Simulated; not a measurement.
**Cs3Gd2LuMn3Se9: density, localisation and related maps**

Input

```
crystal:
  lattice:
    - [-6.417150512, -8.1291080025, 0.0]
    - [-6.417150512, 8.1291080025, 0.0]
    - [0.0, 0.0, -11.2076938818]
  atoms:
    - { symbol: Cs, position: [0.2592136868, 0.7435254678, 0.2502157371] }
    - { symbol: Cs, position: [0.9214999862, 0.4101254125, 0.250811638] }
    - { symbol: Cs, position: [0.5892014887, 0.0775050937, 0.248719525] }
    - { symbol: Cs, position: [0.7422458693, 0.2535304126, 0.7504818264] }
    - { symbol: Cs, position: [0.4099656586, 0.9205179593, 0.7532795771] }
    - { symbol: Cs, position: [0.0762233254, 0.5935477675, 0.7506635208] }
    - { symbol: Lu, position: [-0.002827313, -0.0008159748, 0.4977659551] }
    - { symbol: Gd, position: [0.6669251683, 0.6689917674, 0.501804425], spin: 7.0 }
    - { symbol: Gd, position: [0.333911744, 0.3338781282, 0.498020761], spin: -7.0 }
    - { symbol: Gd, position: [0.0010880283, 0.0006613486, -0.0020942231], spin: -7.0 }
    - { symbol: Gd, position: [0.6685655621, 0.6659810619, -0.0002947491], spin: -7.0 }
    - { symbol: Lu, position: [0.3341752119, 0.3329030183, 0.0030498139] }
    - { symbol: Mn, position: [0.5313300591, 0.4621192465, 0.2521442524], spin: 4.81 }
    - { symbol: Mn, position: [0.2017134933, 0.132391778, 0.2490287111], spin: 4.81 }
    - { symbol: Mn, position: [0.8684887496, 0.792687007, 0.2495084059], spin: -4.81 }
    - { symbol: Mn, position: [0.4630826186, 0.5368805994, 0.7508981125], spin: 4.81 }
    - { symbol: Mn, position: [0.1276304258, 0.2028681877, 0.7505633453], spin: 4.81 }
    - { symbol: Mn, position: [0.7967780877, 0.8682676718, 0.7507033571], spin: 4.81 }
    - { symbol: Se, position: [0.6164964379, 0.3841360601, 0.4426777971] }
    - { symbol: Se, position: [0.282573132, 0.04737514, 0.4409499357] }
    - { symbol: Se, position: [0.9478213735, 0.7146663208, 0.4439572922] }
    - { symbol: Se, position: [0.3836764615, 0.6167367351, 0.9467828033] }
    - { symbol: Se, position: [0.0517114316, 0.2847319763, 0.9437935006] }
    - { symbol: Se, position: [0.7179604813, 0.952603214, 0.9448487307] }
    - { symbol: Se, position: [0.3868879374, 0.6164061531, 0.5560616738] }
    - { symbol: Se, position: [0.047918824, 0.2853524551, 0.5532741274] }
    - { symbol: Se, position: [0.7216055315, 0.9537844239, 0.5563952934] }
    - { symbol: Se, position: [0.620074368, 0.3855249021, 0.0545694305] }
    - { symbol: Se, position: [0.2825792226, 0.0469706229, 0.0569385217] }
    - { symbol: Se, position: [0.9521348305, 0.716373339, 0.056060308] }
    - { symbol: Se, position: [0.9426355425, 0.0573028778, 0.2477768981] }
    - { symbol: Se, position: [0.6110087091, 0.7213044286, 0.2517108677] }
    - { symbol: Se, position: [0.2729374136, 0.3890223115, 0.2490078601] }
    - { symbol: Se, position: [0.0592622887, 0.945239737, 0.7505960204] }
    - { symbol: Se, position: [0.7223490136, 0.6085510932, 0.7510017961] }
    - { symbol: Se, position: [0.3878349672, 0.2742606143, 0.752169627] }
basis:
  ecutwfc: 420
kpoints:
  mp_grid: { grid: [2, 2, 2] }
hamiltonian:
  xc: pbe
  hubbard:
    sites:
      - { species: Gd, l: f, u_eff: 6.0 }
      - { species: Mn, l: d, u_eff: 3.9 }
scf:
  occupations: { method: gaussian, width: 0.02 }
  lower_state_search: "off"
output:
  forces: true
  stress: true
  eigenvalues: true
  populations: true
  hubbard: { sites: [{ species: Gd, l: f }] }
  write_density: true
  write_potential: true
  elf: true
  volumetric_format: npy
magnetization:
  spin_polarized: true
relax:
  adjacent_minimum: "off"
  f_tol: 0.03
  max_steps: 45
  cell: { stress_tol: 0.2 }
```

Command:

```sh
dft run input.yaml --threads 8 --pin off --max-ram 14336MiB --backend cpu --events-out ev --progress --plain --runs-dir out
```

The fields are those of the run's last geometry, not of the input's.

Hubbard U of 6 eV on Gd f and 3.9 eV on Mn d only; spin-polarised.

The calculation used an electronic-structure code, DFT PBE+U, scalar-relativistic, plane waves, PAW.

Core electrons are frozen (PAW), and the valence fields are smoothed inside the atomic spheres.

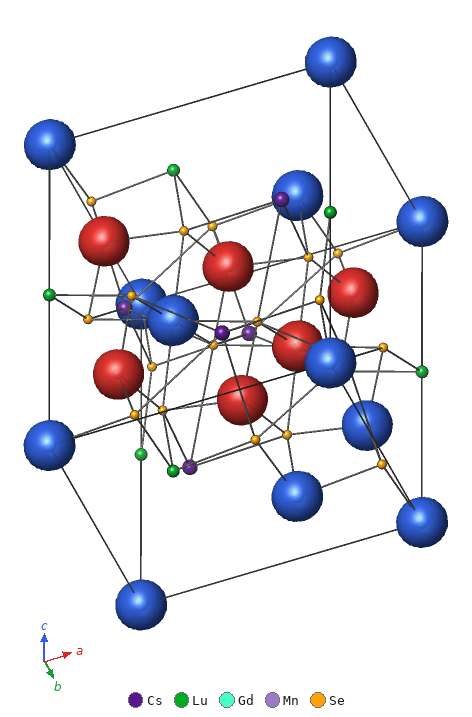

Figure 1. Isosurfaces of the spin density (up minus down) at +0.4 (red) and −0.4 e/Å³ (blue), seen at an oblique angle. Sticks mark near contacts.

> Describe the spin distribution.

The largest spin moments sit on Gd: +7.0 μB and −7.0 μB (×3); Mn: +4.4 μB (×5) and −4.3 μB in one cell of 36 atoms. The cell of the calculation (36 atoms) carries 6.0 μB of net spin moment.

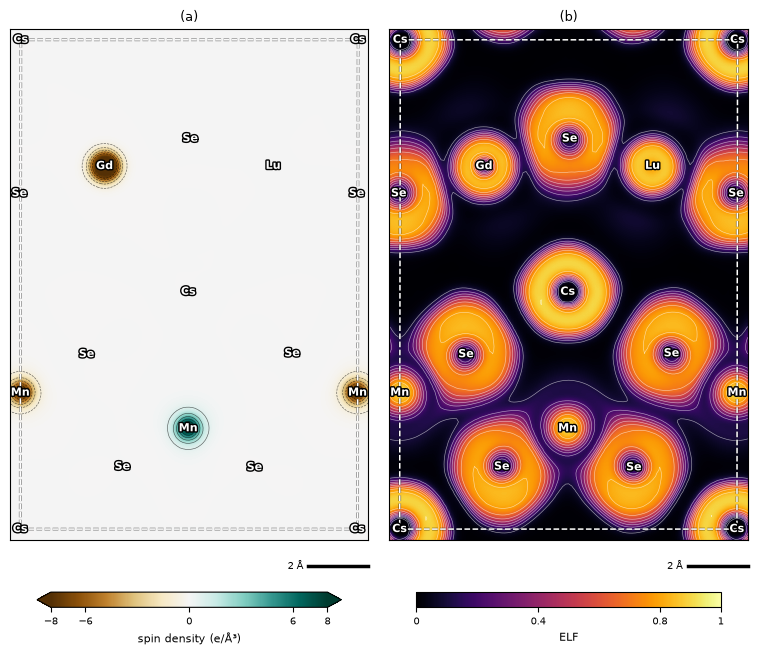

Figure 2. (a) magnetisation density (up minus down); (b) electron localisation function on the (110) plane of the calculation cell.

> Describe what can be read from this map.

- Atoms in the plane: Cs, Gd, Lu, Mn and Se.
- Mn–Se (2.54 Å): the ELF is about 0.50 at the midpoint.
- Lu–Se (2.91 Å): the ELF is about 0.35 at the midpoint.
- Gd–Se (2.98 Å): the ELF is about 0.30 at the midpoint and 0.15 at its lowest between the atoms: no shared electron pair shows on this line.
- The features right at Cs, Gd, Lu and Mn lie inside the PAW spheres, where the map follows smoothed inner orbitals and isn't to be read closely.

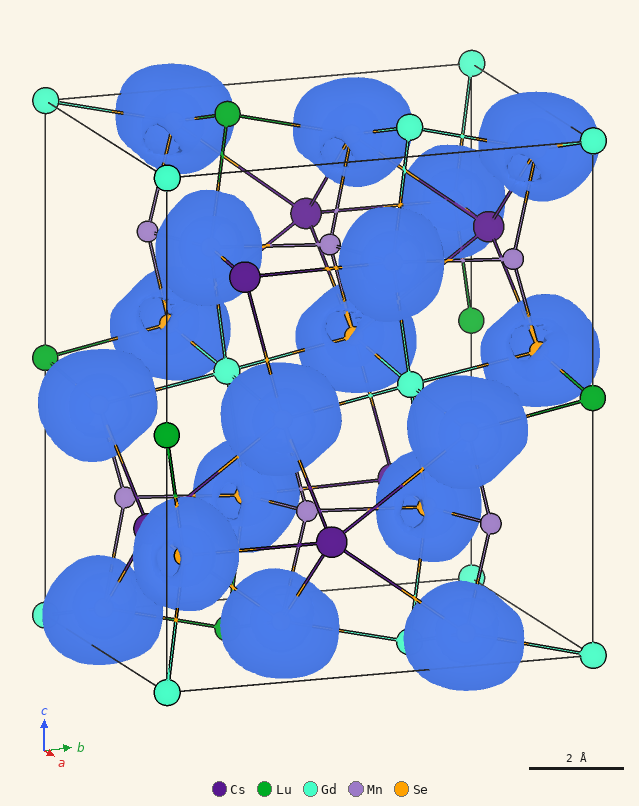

Figure 3. Isosurface of the electron localisation function at 0.75 (blue), seen slightly off an axis. Core shells and regions of very low density are left out. Sticks mark near contacts.

> What do the ELF domains correspond to?

At this value the surface marks out 18 regions wrapped around Se (the valence shell of each), counted in one cell of 36 atoms. Any copies at cell faces, edges or corners count once. Profiles from the grid: Lu–Se (2.86 Å): the ELF is about 0.40 at the midpoint.

> Does the calculation give a band gap?

It is gapped, with a Kohn–Sham gap of 1.8 eV on the k-point mesh, an upper bound to the gap of this method.

The PBE+U cell relaxation behind this (36 atoms in its input) took 6.5 min of wall time on 8 threads of AMD EPYC 9R45 (Zen 5), with a peak memory of 11 GiB. The host was shared with other jobs. The program was a development build.
